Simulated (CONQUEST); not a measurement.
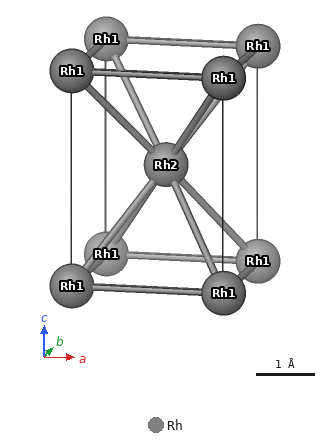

*The input geometry (ball-and-stick view of the cell of the calculation, seen slightly off an axis; atoms are numbered from 1 in the order of the input).*

# Converge calculation, with input and output: Rh

Rh (2 atoms in the cell), computed with Kohn-Sham DFT of a periodic cell, PBEsol, PseudoDojo NC PBEsol, no spin polarisation (CONQUEST 1.3).

The structure derives from an entry of the Crystallography Open Database. It belongs to a series of runs on one base structure; here: grid_cutoff = 170.

**Input file**
```
IO.Title Rh
IO.Coordinates coords.dat
IO.FractionalAtomicCoords T
IO.Iprint 2
IO.Iprint_init 1
General.NumberOfSpecies 1
General.PseudopotentialType hamann
AtomMove.TypeOfRun static
AtomMove.FullStress T
Grid.GridCutoff 170
DM.SolutionMethod diagon
Diag.MPMesh T
Diag.GammaCentred T
Diag.MPMeshX 6
Diag.MPMeshY 6
Diag.MPMeshZ 5
Diag.kT 0.00183747
minE.SCTolerance 1e-6
SC.MaxIters 100
IO.AtomChargeOutput T
%block ChemicalSpeciesLabel
1 102.910 Rh
%endblock
```

Run on 1 thread of AMD EPYC (Zen 3), 24 GiB of memory available, shared host.

Launched with:
```bash
OMP_NUM_THREADS=1 Conquest
```

**Output**
```
Simulation cell dimensions:     5.0720 a0 x     5.0720 a0 x     7.1728 a0

      Atomic coordinates (a0)
         Atom         X         Y         Z  Species
            1    0.0126    0.0732    7.1022        1
            2    2.5969    2.5669    3.5747        1

         Monkhorst-Pack mesh:   6 x   6 x   5 gamma-centred
        This calculation includes non-local pseudopotentials,
         with a maximum core radius of      7.65940585

    Job title: Rh
    Job to be run: static calculation

    Ground state search:
      Support functions represented with PAO basis
      1:1 PAO to SF mapping
      Non-spin-polarised electrons
      Solving for the K matrix using diagonalisation
      Using Fermi-Dirac smearing

    Integration grid size:     32 x   32 x   48

    Integration grid spacing:  0.158 a0 x 0.158 a0 x 0.149 a0

    Number of species:  1
    --------------------------------------------------------
    |   #  mass (au)  Charge (e)  SF Rad (a0)  NSF  Label  |
    --------------------------------------------------------
    |   1    102.910      17.000        7.925   19  Rh     |
    --------------------------------------------------------
          SCF tolerance:                 0.00000100
          SCF iterations:               100

    LibXC version:  6. 2. 2
    Using the GGA functional Perdew, Burke & Ernzerhof SOL
    Using the GGA functional Perdew, Burke & Ernzerhof SOL

           radial cut-off to be used is taken to be max PAO cut-off radius for this species:    7.659406

           greatest ang. mom. for making density from PAOs:  2
    Minimum blocs/proc is      768. Maximum blocs/proc is      768
    set_atom_dens: In set_atomic_density, electrons :      34.000000000000
 matrix_size & matrix_size_padH =           38          38

    Screened ion int: energy:    -188.205348563694 Ha

    new_SC_potl: Starting.  Tolerance:  0.10000E-05

    PulayMixSC: Starting Pulay mixing, A_up =  0.500 A_dn =  0.500
    PulayMixSC: Spin non-polarised calculation.
          Harris-Foulkes Energy            :      -234.450084354727551 Ha
          GroundState Energy (E-(1/2)TS)   :      -234.450447580506108 Ha
          Free Energy (E-TS)               :      -234.450810806284693 Ha
          DFT Total Energy                 :      -234.362671987629028 Ha
          Total number of electrons        :        34.000000000000007
    PulayMixSC: Pulay iteration     1 residual:              0.47539E-02
          Harris-Foulkes Energy            :      -234.408972909862086 Ha
          GroundState Energy (E-(1/2)TS)   :      -234.409421192609670 Ha
          Free Energy (E-TS)               :      -234.409869475357226 Ha
          DFT Total Energy                 :      -234.408244950843425 Ha
          Total number of electrons        :        34.000014966637622
    PulayMixSC: Pulay iteration     2 residual:              0.81567E-03
          Harris-Foulkes Energy            :      -234.408585193290946 Ha
          GroundState Energy (E-(1/2)TS)   :      -234.409026424091081 Ha
          Free Energy (E-TS)               :      -234.409467654891245 Ha
          DFT Total Energy                 :      -234.408519618387402 Ha
          Total number of electrons        :        34.000024411584725
    PulayMixSC: Pulay iteration     3 residual:              0.36865E-03
          Harris-Foulkes Energy            :      -234.408529110997051 Ha
          GroundState Energy (E-(1/2)TS)   :      -234.408968510652272 Ha
          Free Energy (E-TS)               :      -234.409407910307465 Ha
          DFT Total Energy                 :      -234.408527030643199 Ha
          Total number of electrons        :        34.000033269129169
    PulayMixSC: Pulay iteration     4 residual:              0.17171E-04
          Harris-Foulkes Energy            :      -234.408530847116225 Ha
          GroundState Energy (E-(1/2)TS)   :      -234.408970131690012 Ha
          Free Energy (E-TS)               :      -234.409409416263799 Ha
          DFT Total Energy                 :      -234.408512942943162 Ha
          Total number of electrons        :        34.000033743709572
    PulayMixSC: Pulay iteration     5 residual:              0.42445E-04
          Harris-Foulkes Energy            :      -234.408528539597086 Ha
          GroundState Energy (E-(1/2)TS)   :      -234.408967761512230 Ha
          Free Energy (E-TS)               :      -234.409406983427402 Ha
          DFT Total Energy                 :      -234.408528506743380 Ha
          Total number of electrons        :        34.000033871086103
    PulayMixSC: Pulay iteration     6 residual:              0.31405E-05
          Harris-Foulkes Energy            :      -234.408528753140274 Ha
          GroundState Energy (E-(1/2)TS)   :      -234.408967990971433 Ha
          Free Energy (E-TS)               :      -234.409407228802564 Ha
          DFT Total Energy                 :      -234.408528752994243 Ha
          Total number of electrons        :        34.000032392959504
    PulayMixSC: Pulay iteration     7 residual:              0.58863E-06
    PulayMixSC: Reached SCF tolerance of  0.58863E-06 after      7 iterations
      | Number of electrons      =        34.000032
      |* band energy as 2Tr[K.H] =       -41.839240045018009 Ha
      |  screened ion-ion energy =      -188.205348563694315 Ha
      |  Ha correction           =         1.918703056322047 Ha
      |  XC correction           =        -6.282642885206208 Ha
      | GS Energy as E-(1/2)TS   =      -234.408967990971433 Ha
      | Free Energy as E-TS      =      -234.409407228802564 Ha
      |* Harris-Foulkes energy   =      -234.408528753140274 Ha
      |* DFT total energy        =      -234.408528752994243 Ha
      |  estimated accuracy      =        -0.000000000146031 Ha

    force: Forces on atoms (Ha/a0)
    force:  Atom   X              Y              Z
    force:     1   0.0040248752  -0.0035834990   0.0074559398
    force:     2  -0.0040859003   0.0034868709  -0.0075541988

    force: Maximum force :        0.00755420(Ha/a0) on atom         2 in z direction
    force: Force Residual:        0.00923447 Ha/a0
    force: Total stress:         -3.52838482     0.07449735    -0.18974858 GPa
                             0.07449735    -3.47142018     0.18814737
                            -0.18974858     0.18814737     2.29214283
    force: Average pressure:      1.56922072 GPa

    force: Finished force
    get_E_and_F: Change in energy during last step of electronic optimisation: -0.21354E-06

    BIBLIOGRAPHY: Please consider citing the following references in the conquest.bib file

    CONQUEST:         Bowler2002pt, Miyazaki2004, Nakata2020
    Basis:            Bowler2019
    DM:               Bowler:2006xr
    Pseudopotentials: Hamann2013, Bowler2019
    XC references from LibXC:
```

**File coords.dat**
```
    5.0719591730     0.0000000000     0.0000000000
    0.0000000000     5.0719591730     0.0000000000
    0.0000000000     0.0000000000     7.1728334512
2
  0.0024750000   0.0144410000  -0.0098510000 1 T T T
  0.5120200000   0.5060880000   0.4983630000 1 T T T
```

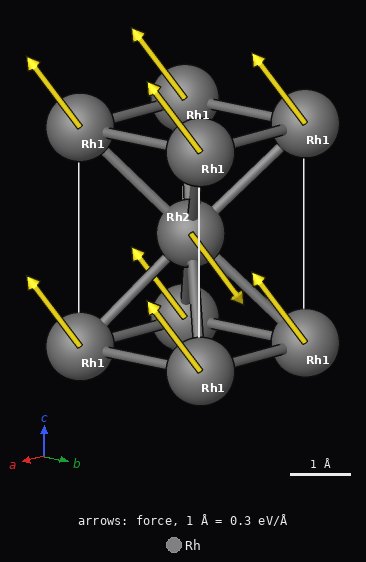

*Forces on the atoms as yellow arrows (ball-and-stick view of the cell of the calculation, seen at an oblique angle; atoms are numbered from 1 in the order of the input).*

The largest act on Rh2 (0.48 eV/Å); Rh1 (0.47 eV/Å). The geometry is not a stationary point of this energy.

**Results in brief**

```csv
quantity,value
outcome,converged
space group (tolerance 0.01 Å),C2/m (12)
electrons treated,34
free energy,−6378.6049 eV
Fermi energy of the self-consistent step,−6.125 eV
gap on the k-point mesh,none (metallic)
pressure,1.57 GPa
largest force (length of the vector),0.477 eV/Å
wall time,77 s
peak memory,0.81 GiB
```
